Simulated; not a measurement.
# TaC(110): what the surface adds to the bands

A slab of TaC (space group Fm3̄m) with (110) faces, 8 atomic planes thick (a = 4.446 Å and b = 3.144 Å in the plane). The left map weighs each state by its share in the outer layers of one face and the vacuum above them, the right one by its share in a slice in the middle. Computed with PBE (a plane-wave cutoff of 420 eV and 8 × 12 × 1 k-points). Zero is the Fermi level.

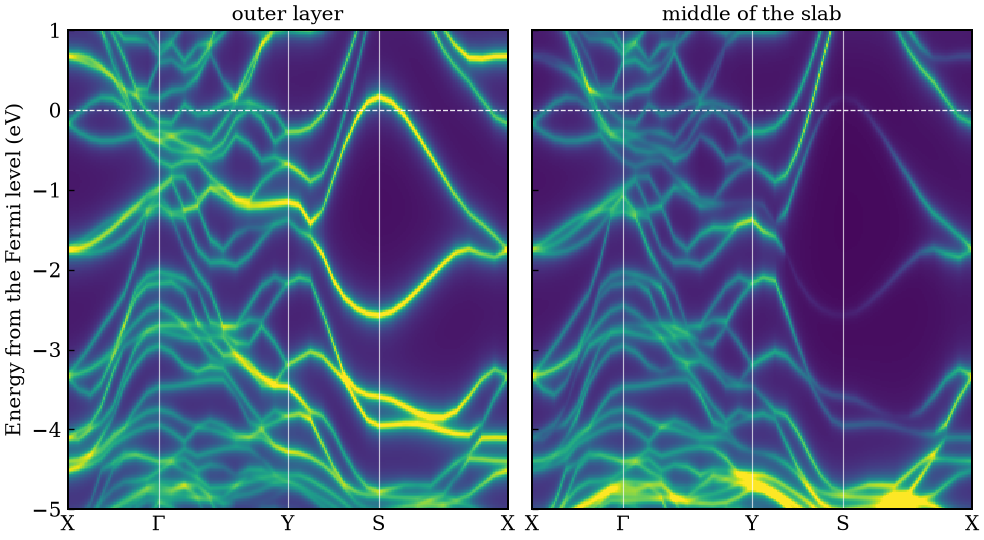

**Which states would you call surface states, and how can you tell?** Those with their weight in the outer layers and next to none in the middle, such as the level at −2.57 eV at S. With only 8 planes, though, a film level with a node in the middle can look much the same.

**Why are there so many separate lines?** The slab is 8 atomic planes thick, so each bulk band appears as a bundle of standing waves across the film.

Levels at the labelled points that keep to the outer layers:

| point | energy (eV) | weight in the two outer regions (%) | weight in the middle region (%) |
| --- | --- | --- | --- |
| S | −2.57 | 98 | 1 |
| S | 0.17 | 98 | 1 |
| Y | −1.15 | 96 | 2 |
| X | 0.67 | 91 | 6 |
| S | −3.59 | 90 | 6 |

For comparison, half of all levels shown have more than 54 % of their weight in the outer regions and more than 34 % in the middle one. In a film of 8 planes other surface states can reach the middle too and so miss this list.

For this picture levels are drawn 100 meV wide (full width at half height), and joined by number between the computed points, so a crossing can look like a narrow gap; bright means much weight. Each panel has its own colour scale. Spin–orbit coupling is left out; with Ta it would split and shift some states.

Cost of the run (SCF, states at listed k-points and DOS, PBE, TaC, 16 atoms, k-mesh 8×12×1, cutoff 420 eV): 44 s of wall time on 4 threads of Arm Neoverse V1, shared host.
